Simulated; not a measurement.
# Y2H2C: biaxial against axial strain

This session takes Y2H2C and sets out to strain the cell in the xy plane and along z independently.

Method: DFT r2SCAN, scalar-relativistic, plane waves, PAW.

## (1) Starting point

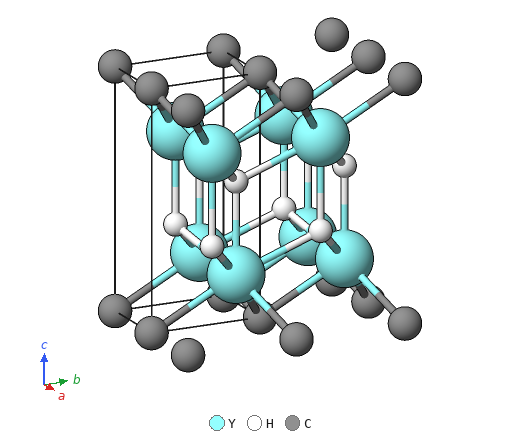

The starting structure, seen slightly off an axis (yttrium teal, hydrogen white, carbon grey). 2×2×1 cells are drawn. Atoms on the faces are drawn again on the opposite ones.

Coordinates:

```cif
data_structure
_symmetry_space_group_name_H-M 'P 1'
_symmetry_Int_Tables_number 1
_cell_length_a 3.6556
_cell_length_b 3.6556
_cell_length_c 5.9973
_cell_angle_alpha 90.000
_cell_angle_beta 90.000
_cell_angle_gamma 120.000
_cell_volume 69.41
loop_
_atom_site_label
_atom_site_type_symbol
_atom_site_fract_x
_atom_site_fract_y
_atom_site_fract_z
_atom_site_occupancy
Y1 Y 0.33333 0.66667 0.22650 1
Y2 Y 0.66667 0.33333 0.77350 1
H1 H 0.33333 0.66667 0.60700 1
H2 H 0.66667 0.33333 0.39300 1
C1 C 0.00000 0.00000 0.00000 1
```

No relaxation comes first: the listed cell is the starting point.

## (2) The reference cell

Reference values: F = -8006.4379 eV; pressure 0.35 GPa; largest force 0.231 eV/Å; gap on the mesh none (metal). It was computed beforehand with the settings of the runs below.

## (3) Setting up biaxial against axial strain

The cell is strained by p along both x and y and by q along z, with fractional coordinates fixed.

## (4) Point p = -0.050, q = -0.050

The input, input.yaml:

```yaml
crystal:
  lattice:
    - [3.4728189856, 0.0, 0.0]
    - [-1.7364094928, 3.0075494643, 0.0]
    - [0.0, 0.0, 5.697435]
  atoms:
    - { symbol: "Y", position: [0.3333333333, 0.6666666667, 0.2265] }
    - { symbol: "Y", position: [0.6666666667, 0.3333333333, 0.7735] }
    - { symbol: H, position: [0.3333333333, 0.6666666667, 0.607] }
    - { symbol: H, position: [0.6666666667, 0.3333333333, 0.393] }
    - { symbol: C, position: [0.0, 0.0, 0.0] }
basis:
  ecutwfc: 500
kpoints:
  mp_grid: { grid: [18, 18, 8] }
hamiltonian:
  xc: r2scan
scf:
  occupations: { method: gaussian, width: 0.15 }
output:
  forces: true
  stress: true
  eigenvalues: true
  write_density: true
  write_potential: true
  elf: true
  volumetric_format: npy
```

Run with:

```bash
$ dft run input.yaml --threads 1 --pin off --max-ram 2560MiB --backend cpu --events-out ev --progress --plain --runs-dir out
```

Log:

```text
Warning: RAYON_NUM_THREADS=1 ignored (pool sized by the plan → 1); use --threads N
Engine: dft, aarch64-unknown-linux-gnu
Pseudopotentials: kind: paw
Pseudopotential: Y, paw, valence charge 11, recommended cutoff 500 eV (meta_gga), Y.paw
Pseudopotential: H, paw, valence charge 1, recommended cutoff 500 eV (meta_gga), H.paw
Pseudopotential: C, paw, valence charge 4, recommended cutoff 500 eV (meta_gga), C.paw
Functional definition: r2SCAN
  parameter k0 = 0.174
  parameter k1 = 0.065
  parameter a1 = 4.9479
  exchange = r2scan_x(k0 = k0, k1 = k1, a1 = a1)
  correlation = r2scan_c
Crystal: 5 atoms, lattice volume = 59.508 Å³
Basis set: ecut = 500 eV, 1521 PW (Γ), exchange–correlation on 108×108×180 points (64 copies of the dense FFT grid, shifted against one another)
Bands: 19, of which v1, the nominal top of the filled ones, is band 14 counted from 1 (13 counted from 0)
Symmetry: 12 space group operations
Space group: P-3m1 (ITA 164), of the structure as read, at distance tolerance 3.9e-5 Å
k-points: 266 of 2592
Non-local potential: Y, projectors of the file, l = 0: 3, l = 1: 2, l = 2: 2, l = 3: 1
Non-local potential: H, projectors of the file, l = 0: 2, l = 1: 1
Non-local potential: C, projectors of the file, l = 0: 2, l = 1: 2, l = 2: 1
PAW form: soft (Blöchl's): semilocal exchange-correlation on the pseudo side does not see the compensation charge
PAW frozen core: Y, regenerated for the run's functional (the file was generated under x = pbe(κ = 0.804, μ = 0.2195149727645171), c = pbe(β = 0.06672455060314922))
PAW frozen core: C, regenerated for the run's functional (the file was generated under x = pbe(κ = 0.804, μ = 0.2195149727645171), c = pbe(β = 0.06672455060314922))
PAW one-centre angular grid: Y, 590 points (default); XC on 160 Gauss nodes
PAW one-centre angular grid: H, 302 points (default); XC on 160 Gauss nodes
PAW one-centre angular grid: C, 302 points (default); XC on 239 of its mesh's 2573 points in the sphere
Initial density: superposition of atomic densities (neutral atoms: chi_scale 0, normalization atom), corrected by the library's trained network
Initial wavefunctions: pseudopotential atomic-orbital guess
Functional: x = r2scan, c = r2scan; τ floored in thin density (d = 2e-4 eV/Å³)
SCF iter   1: F=—  HF=-8005.653895 eV  |F-HF|=—  |Δ(HF+E_count)|=         —  Δρ=1.05e-2  dr2=1.06e-1  dr2_τ=1.64e-1  ethr=1.77e-3  ⟨swp⟩=5.1  Hψ=23071  notcnv=0
preconditioner: auto → Kerker (q_TF=auto, 2.406 Å⁻¹)  [metal: Δε(μ)=0.008 eV  Ē_g=16.757 eV  σ=0.150 eV  W_gap=0.03  n_scr=22 (ndim 8)  ℏωp=23.6 eV  f_vac=0.000  D(μ)=0.29/eV (n_scr^D=0)]
SCF iter   2: F=—  HF=-8005.800154 eV  |F-HF|=—  |Δ(HF+E_count)|=   1.46e-1  Δρ=7.00e-3  dr2=4.11e-2  dr2_τ=7.12e-4  ethr=3.79e-4  ⟨swp⟩=2.1  Hψ=10139  notcnv=0  defer=185
SCF iter   3: F=—  HF=-8005.797252 eV  |F-HF|=—  |Δ(HF+E_count)|=   2.90e-3  Δρ=2.51e-3  dr2=4.50e-3  dr2_τ=1.87e-4  ethr=1.47e-4  ⟨swp⟩=2.0  Hψ=6466  notcnv=0  defer=185
SCF iter   4: F=—  HF=-8005.796986 eV  |F-HF|=—  |Δ(HF+E_count)|=   2.67e-4  Δρ=1.13e-3  dr2=1.95e-3  dr2_τ=8.13e-5  ethr=1.61e-5  ⟨swp⟩=2.0  Hψ=6463  notcnv=0  defer=185
SCF iter   5: F=—  HF=-8005.796791 eV  |F-HF|=—  |Δ(HF+E_count)|=   1.94e-4  Δρ=4.25e-4  dr2=2.67e-4  dr2_τ=5.44e-6  ethr=6.98e-6  ⟨swp⟩=2.0  Hψ=6063  notcnv=0  defer=185
SCF iter   6: F=—  HF=-8005.796759 eV  |F-HF|=—  |Δ(HF+E_count)|=   3.23e-5  Δρ=1.67e-4  dr2=2.39e-5  dr2_τ=1.35e-6  ethr=9.54e-7  ⟨swp⟩=2.0  Hψ=6311  notcnv=0  defer=185
SCF iter   7: F=—  HF=-8005.796759 eV  |F-HF|=—  |Δ(HF+E_count)|=   1.89e-7  Δρ=8.12e-5  dr2=5.37e-6  dr2_τ=8.63e-8  ethr=8.54e-8  ⟨swp⟩=2.4  Hψ=6355  notcnv=0  defer=184
SCF iter   8: F=—  HF=-8005.796759 eV  |F-HF|=—  |Δ(HF+E_count)|=   4.36e-7  Δρ=1.67e-5  dr2=2.40e-7  dr2_τ=2.81e-9  ethr=1.92e-8  ⟨swp⟩=2.0  Hψ=6324  notcnv=0  defer=184
SCF iter   9: F=-8005.796759 eV  HF=-8005.796759 eV  |F-HF|=6.09e-10  |Δ(HF+E_count)|=   1.84e-8  Δρ=1.31e-6  dr2=1.78e-9  dr2_τ=1.96e-10  ethr=3.57e-10  ⟨swp⟩=11.4  Hψ=31078  notcnv=0
SCF 1 converged in 9 iterations: F = -8005.796759 eV  dr2 = 1.78e-9
SCF converged after 9 iterations
Free energy (F): -8005.796759 eV
Harris-Foulkes:  -8005.796759 eV  (|F-HF|=6.09e-10)
Internal energy: -8005.793166 eV  (E = F + TS)
E sigma→0 (E₀):  -8005.794962 eV
Entropy (-TS):   -0.003593 eV (-0.719 meV/atom)
Fermi energy:    11.263364 eV
--- Per-component energies (eV) ---
  E_band       = -155.938812
  E_kinetic    = 742.657230
  E_local      = -1167.818776  (includes V_loc(G=0)·N_el)
  E_nonlocal   = 129.266743
  E_hartree    = 381.961850
  E_xc         = -409.611379
  E_vxc        = -545.280683  (∫ρ·V_xc dr)
  E_paw        = -5785.371290  (= ΣΔE_a)
  E_vpaw       = -107.344698  (= ΣTr[D̂ρ^β])
  E_aug_tail   = -0.000926  (compensation charges beyond the density's cutoff)
  E_vtau       = 28.658634  (kinetic-family band-sum trace: ∫τ·v_τ [+ j·A + Jᵃ·Aᵃ] dr)
  E_ewald      = -1896.543938
  E_core_change = -0.332681  (= ΣΔE_core)
  E_smearing   = -0.003593  (= −TS)
  E_closure    = 0.000000  (closes the sum)
  Σ components = -8005.796759   (vs F -8005.796759, Δ=0.00e0)
--- Forces (eV/Å), atoms counted from 1 ---
  atom   1  Y     -0.00000000     0.00000000     0.90790501
  atom   2  Y     -0.00000000    -0.00000000    -0.90790501
  atom   3  H      0.00000000     0.00000000     0.08634952
  atom   4  H      0.00000000    -0.00000000    -0.08634952
  atom   5  C      0.00000000    -0.00000000     0.00000000
  max |Σ_I F_I| component: 8.33e-17 eV/Å
--- Stress (GPa, compression-positive) ---
       23.155200       0.000000       0.000000
        0.000000      23.155200       0.000000
        0.000000       0.000000      22.886113
  P = ⅓ Tr σ = 23.0655 GPa (230.655 kbar)
--- Band table (eV; the first three rows and the last of 266) ---
  k-point 0: bands = ["-31.0470", "-30.9016", "-11.1539", "-10.1756", "-10.1756", "-10.0632", "-10.0632", "-10.0510", "1.6686", "6.0779", "6.6364", "10.3799", "10.3799", "12.0330", "14.3185", "14.7879", "14.7879", "15.5251", "15.5251"]
  k-point 1: bands = ["-31.0434", "-30.9053", "-11.1220", "-10.1724", "-10.1724", "-10.0912", "-10.0664", "-10.0664", "1.7347", "5.7640", "6.9838", "10.3626", "10.3626", "11.6348", "14.6966", "14.6966", "14.7159", "15.6464", "15.6464"]
  k-point 2: bands = ["-31.0339", "-30.9151", "-11.0330", "-10.2001", "-10.1639", "-10.1639", "-10.0750", "-10.0750", "1.9067", "5.3197", "7.5452", "10.3220", "10.3220", "10.8591", "14.5051", "14.5051", "15.4575", "16.0150", "16.0150"]
  k-point 265: bands = ["-30.8837", "-30.8837", "-10.8754", "-10.8754", "-10.8319", "-10.5314", "-10.1889", "-10.1889", "2.8059", "6.9731", "6.9731", "9.9281", "9.9281", "10.3618", "12.4764", "14.7966", "15.3076", "15.3076", "18.7777"]
```

It took 53 s on 1 thread of Arm Neoverse V1, shared host; peak memory 0.69 GiB.

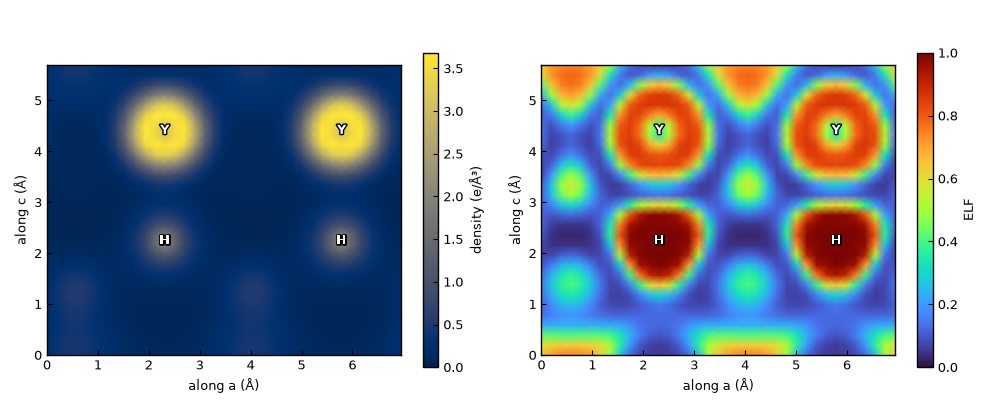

Density (left) and ELF (right) in a lattice plane of the grid's cell (edges 3.47 and 5.70 Å, at 0.333 of the third edge), which holds Y and H. Only atoms in the plane are labelled. Both are smooth fields of the valence electrons: close to the nuclei they are not physical.

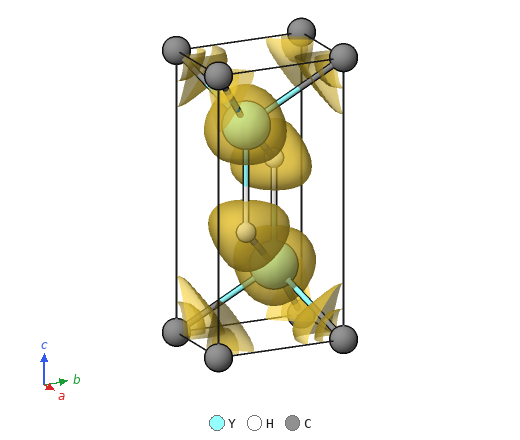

Surface of ELF = 0.77, drawn in one cell.

The highest ELF values outside the cores: 1.00 at H; 0.83 beside C, off the lines to its neighbours, 0.9 Å from C; 0.83 in the shell around C, 0.8 Å from C.

## (5) At p = -0.050, q = 0.000

Changes to input.yaml since step 4:

```diff
@@ -4,3 +4,3 @@
     - [-1.7364094928, 3.0075494643, 0.0]
-    - [0.0, 0.0, 5.697435]
+    - [0.0, 0.0, 5.9973]
   atoms:
@@ -23,5 +23 @@
   eigenvalues: true
-  write_density: true
-  write_potential: true
-  elf: true
-  volumetric_format: npy
```

Run with:

```bash
$ dft run input.yaml --threads 1 --pin off --max-ram 2560MiB --backend cpu --events-out ev --progress --plain --runs-dir out
```

Log (excerpt; [...] marks lines left out):

```text
Warning: RAYON_NUM_THREADS=1 ignored (pool sized by the plan → 1); use --threads N
[...]
[... 5 set-up lines as earlier in the session ...]
[...]
Crystal: 5 atoms, lattice volume = 62.640 Å³
[...]
--- Stress (GPa, compression-positive) ---
       17.467186      -0.000000       0.000000
       -0.000000      17.467186       0.000000
        0.000000      -0.000000       7.214229
  P = ⅓ Tr σ = 14.0495 GPa (140.495 kbar)
--- Band table (eV; the first three rows and the last of 266) ---
  k-point 0: bands = ["-31.8790", "-31.7825", "-11.8129", "-10.9918", "-10.9918", "-10.9592", "-10.9190", "-10.9190", "1.1216", "5.2047", "6.1483", "10.0550", "10.0550", "11.2644", "13.1483", "14.0639", "14.0639", "15.0389", "15.0389"]
[...]
```

It took 42 s on 1 thread of Arm Neoverse V1, shared host; peak memory 0.71 GiB.

## (6) p = -0.050, q = 0.050

Changes to input.yaml since step 5:

```diff
@@ -4,3 +4,3 @@
     - [-1.7364094928, 3.0075494643, 0.0]
-    - [0.0, 0.0, 5.9973]
+    - [0.0, 0.0, 6.297165]
   atoms:
```

Run with:

```bash
$ dft run input.yaml --threads 1 --pin off --max-ram 2560MiB --backend cpu --events-out ev --progress --plain --runs-dir out
```

Log (excerpt; [...] marks lines left out):

```text
[...]
SCF converged after 9 iterations
Free energy (F): -8006.098959 eV
[...]
E sigma→0 (E₀):  -8006.096036 eV
Entropy (-TS):   -0.005846 eV (-1.169 meV/atom)
Fermi energy:    10.056221 eV
[...]
--- Forces (eV/Å), atoms counted from 1 ---
  atom   1  Y     -0.00000000     0.00000000    -0.64413023
  atom   2  Y      0.00000000    -0.00000000     0.64413023
  atom   3  H     -0.00000000     0.00000000    -0.06256374
[...]
--- Stress (GPa, compression-positive) ---
       13.200126      -0.000000       0.000000
       -0.000000      13.200126       0.000000
        0.000000       0.000000      -5.326479
  P = ⅓ Tr σ = 7.0246 GPa (70.246 kbar)
--- Band table (eV; the first three rows and the last of 266) ---
  k-point 0: bands = ["-32.6669", "-32.6034", "-12.4539", "-11.8019", "-11.7659", "-11.7659", "-11.7192", "-11.7192", "0.6276", "4.4430", "5.6598", "9.7689", "9.7689", "10.5472", "12.1099", "13.3781", "13.3781", "14.5826", "14.5826"]
[...]
```

Run time: 42 s. Hardware: 1 thread of Arm Neoverse V1, shared host; peak memory 0.73 GiB.

## (7) p = 0.000, q = -0.050

Changes to input.yaml since step 6:

```diff
@@ -2,5 +2,5 @@
   lattice:
-    - [3.4728189856, 0.0, 0.0]
-    - [-1.7364094928, 3.0075494643, 0.0]
-    - [0.0, 0.0, 6.297165]
+    - [3.6555989322, 0.0, 0.0]
+    - [-1.8277994661, 3.1658415413, 0.0]
+    - [0.0, 0.0, 5.697435]
   atoms:
```

Run with:

```bash
$ dft run input.yaml --threads 1 --pin off --max-ram 2560MiB --backend cpu --events-out ev --progress --plain --runs-dir out
```

Log (excerpt; [...] marks lines left out):

```text
[...]
SCF converged after 8 iterations
Free energy (F): -8006.309837 eV
[...]
E sigma→0 (E₀):  -8006.307886 eV
Entropy (-TS):   -0.003901 eV (-0.780 meV/atom)
Fermi energy:    10.118770 eV
[...]
--- Forces (eV/Å), atoms counted from 1 ---
  atom   1  Y      0.00000000     0.00000000     0.31051751
  atom   2  Y      0.00000000    -0.00000000    -0.31051751
  atom   3  H     -0.00000000     0.00000000     0.24560108
[...]
--- Stress (GPa, compression-positive) ---
        3.923763      -0.000000       0.000000
       -0.000000       3.923763       0.000000
        0.000000       0.000000      12.246137
  P = ⅓ Tr σ = 6.6979 GPa (66.979 kbar)
--- Band table (eV; the first three rows and the last of 266) ---
  k-point 0: bands = ["-32.7546", "-32.6448", "-12.6457", "-11.9567", "-11.9567", "-11.8475", "-11.8475", "-11.8135", "0.5241", "4.8222", "5.5695", "9.0833", "9.0833", "10.7464", "13.2924", "13.2924", "13.3085", "13.7157", "13.7157"]
[...]
```

Wall time 42 s (1 thread of Arm Neoverse V1, shared host); peak memory 0.72 GiB.

## (8) p = 0.000, q = 0.050

Changes to input.yaml since step 7:

```diff
@@ -4,3 +4,3 @@
     - [-1.8277994661, 3.1658415413, 0.0]
-    - [0.0, 0.0, 5.697435]
+    - [0.0, 0.0, 6.297165]
   atoms:
```

Run with:

```bash
$ dft run input.yaml --threads 1 --pin off --max-ram 2560MiB --backend cpu --events-out ev --progress --plain --runs-dir out
```

Log (excerpt; [...] marks lines left out):

```text
[...]
SCF converged after 8 iterations
Free energy (F): -8006.326784 eV
[...]
E sigma→0 (E₀):  -8006.325499 eV
Entropy (-TS):   -0.002571 eV (-0.514 meV/atom)
Fermi energy:    8.965645 eV
[...]
--- Forces (eV/Å), atoms counted from 1 ---
  atom   1  Y     -0.00000000     0.00000000    -0.86213305
  atom   2  Y      0.00000000    -0.00000000     0.86213305
  atom   3  H      0.00000000     0.00000000     0.04858327
[...]
--- Stress (GPa, compression-positive) ---
       -1.784829       0.000000       0.000000
        0.000000      -1.784829      -0.000000
        0.000000       0.000000      -9.891617
  P = ⅓ Tr σ = -4.4871 GPa (-44.871 kbar)
--- Band table (eV; the first three rows and the last of 266) ---
  k-point 0: bands = ["-34.2650", "-34.2166", "-13.9020", "-13.4299", "-13.4299", "-13.4097", "-13.3833", "-13.3833", "-0.3833", "3.3871", "4.6928", "8.4969", "8.4969", "9.3881", "11.2300", "12.0128", "12.0128", "12.8193", "12.8193"]
[...]
```

Wall time 43 s (1 thread of Arm Neoverse V1, shared host); peak memory 0.76 GiB.

## (9) Point p = 0.050, q = -0.050

Changes to input.yaml since step 8:

```diff
@@ -2,5 +2,5 @@
   lattice:
-    - [3.6555989322, 0.0, 0.0]
-    - [-1.8277994661, 3.1658415413, 0.0]
-    - [0.0, 0.0, 6.297165]
+    - [3.8383788788, 0.0, 0.0]
+    - [-1.9191894394, 3.3241336184, 0.0]
+    - [0.0, 0.0, 5.697435]
   atoms:
```

Run with:

```bash
$ dft run input.yaml --threads 1 --pin off --max-ram 2560MiB --backend cpu --events-out ev --progress --plain --runs-dir out
```

Log (excerpt; [...] marks lines left out):

```text
[...]
SCF converged after 7 iterations
Free energy (F): -8006.191784 eV
[...]
E sigma→0 (E₀):  -8006.189808 eV
Entropy (-TS):   -0.003953 eV (-0.791 meV/atom)
Fermi energy:    9.111805 eV
[...]
--- Forces (eV/Å), atoms counted from 1 ---
  atom   1  Y      0.00000000     0.00000000    -0.09444250
  atom   2  Y      0.00000000    -0.00000000     0.09444250
  atom   3  H      0.00000000     0.00000000     0.30772932
[...]
--- Stress (GPa, compression-positive) ---
       -8.469708       0.000000       0.000000
        0.000000      -8.469708      -0.000000
        0.000000      -0.000000       5.325541
  P = ⅓ Tr σ = -3.8713 GPa (-38.713 kbar)
--- Band table (eV; the first three rows and the last of 266) ---
  k-point 0: bands = ["-34.3125", "-34.2297", "-14.0364", "-13.5444", "-13.5444", "-13.4413", "-13.4413", "-13.4087", "-0.4249", "3.7886", "4.6825", "7.9703", "7.9703", "9.6131", "11.9170", "11.9170", "12.1913", "12.1913", "12.3410"]
[...]
```

It took 48 s on 1 thread of Arm Neoverse V1, shared host; peak memory 0.78 GiB.

## (10) p = 0.050, q = 0.000

Changes to input.yaml since step 9:

```diff
@@ -4,3 +4,3 @@
     - [-1.9191894394, 3.3241336184, 0.0]
-    - [0.0, 0.0, 5.697435]
+    - [0.0, 0.0, 5.9973]
   atoms:
```

Run with:

```bash
$ dft run input.yaml --threads 1 --pin off --max-ram 2560MiB --backend cpu --events-out ev --progress --plain --runs-dir out
```

Log (excerpt; [...] marks lines left out):

```text
Warning: RAYON_NUM_THREADS=1 ignored (pool sized by the plan → 1); use --threads N
[...]
[... 5 set-up lines as earlier in the session ...]
[...]
Crystal: 5 atoms, lattice volume = 76.521 Å³
[...]
--- Stress (GPa, compression-positive) ---
      -10.347596       0.000000       0.000000
        0.000000     -10.347596      -0.000000
        0.000000      -0.000000      -4.357585
  P = ⅓ Tr σ = -8.3509 GPa (-83.509 kbar)
--- Band table (eV; the first three rows and the last of 266) ---
  k-point 0: bands = ["-35.0439", "-34.9884", "-14.6574", "-14.2531", "-14.2531", "-14.1846", "-14.1846", "-14.1704", "-0.8593", "3.1192", "4.2943", "7.6589", "7.6589", "8.9667", "11.3278", "11.3591", "11.3591", "11.6991", "11.6991"]
[...]
```

Wall time 52 s (1 thread of Arm Neoverse V1, shared host); peak memory 0.8 GiB.

## (11) At p = 0.050, q = 0.050

Changes to input.yaml since step 10:

```diff
@@ -4,3 +4,3 @@
     - [-1.9191894394, 3.3241336184, 0.0]
-    - [0.0, 0.0, 5.9973]
+    - [0.0, 0.0, 6.297165]
   atoms:
```

Run with:

```bash
$ dft run input.yaml --threads 1 --pin off --max-ram 2560MiB --backend cpu --events-out ev --progress --plain --runs-dir out
```

Log (excerpt; [...] marks lines left out):

```text
[...]
SCF converged after 8 iterations
Free energy (F): -8005.998794 eV
[...]
E sigma→0 (E₀):  -8005.997621 eV
Entropy (-TS):   -0.002345 eV (-0.469 meV/atom)
Fermi energy:    8.043731 eV
[...]
--- Forces (eV/Å), atoms counted from 1 ---
  atom   1  Y     -0.00000000     0.00000000    -0.92367343
  atom   2  Y      0.00000000    -0.00000000     0.92367343
  atom   3  H      0.00000000     0.00000000     0.06944052
[...]
--- Stress (GPa, compression-positive) ---
      -11.451746       0.000000      -0.000000
        0.000000     -11.451746       0.000000
       -0.000000       0.000000     -12.139793
  P = ⅓ Tr σ = -11.6811 GPa (-116.811 kbar)
--- Band table (eV; the first three rows and the last of 266) ---
  k-point 0: bands = ["-35.7297", "-35.6928", "-15.2519", "-14.9205", "-14.9205", "-14.8791", "-14.8753", "-14.8753", "-1.2431", "2.5299", "3.9004", "7.3950", "7.3950", "8.3715", "10.4075", "10.7901", "10.7901", "11.2868", "11.2868"]
[...]
```

It took 54 s on 1 thread of Arm Neoverse V1, shared host; peak memory 0.82 GiB.

## (12) Point p = -0.050, q = -0.025

Changes to input.yaml since step 11:

```diff
@@ -2,5 +2,5 @@
   lattice:
-    - [3.8383788788, 0.0, 0.0]
-    - [-1.9191894394, 3.3241336184, 0.0]
-    - [0.0, 0.0, 6.297165]
+    - [3.4728189856, 0.0, 0.0]
+    - [-1.7364094928, 3.0075494643, 0.0]
+    - [0.0, 0.0, 5.8473675]
   atoms:
```

Run with:

```bash
$ dft run input.yaml --threads 1 --pin off --max-ram 2560MiB --backend cpu --events-out ev --progress --plain --runs-dir out
```

Log (excerpt; [...] marks lines left out):

```text
[...]
SCF converged after 9 iterations
Free energy (F): -8005.979585 eV
[...]
E sigma→0 (E₀):  -8005.977916 eV
Entropy (-TS):   -0.003339 eV (-0.668 meV/atom)
Fermi energy:    10.932416 eV
[...]
--- Forces (eV/Å), atoms counted from 1 ---
  atom   1  Y      0.00000000     0.00000000     0.53545672
  atom   2  Y     -0.00000000    -0.00000000    -0.53545672
  atom   3  H      0.00000000     0.00000000    -0.00240291
[...]
--- Stress (GPa, compression-positive) ---
       20.098644      -0.000000       0.000000
       -0.000000      20.098644       0.000000
        0.000000       0.000000      14.657151
  P = ⅓ Tr σ = 18.2848 GPa (182.848 kbar)
--- Band table (eV; the first three rows and the last of 266) ---
  k-point 0: bands = ["-31.4687", "-31.3501", "-11.4859", "-10.5892", "-10.5892", "-10.5138", "-10.4986", "-10.4986", "1.3867", "5.6271", "6.3927", "10.2105", "10.2105", "11.6410", "13.7154", "14.4213", "14.4213", "15.2768", "15.2768"]
[...]
```

Run time: 43 s. Hardware: 1 thread of Arm Neoverse V1, shared host; peak memory 0.7 GiB.

(Continued in part 2 of 2.)
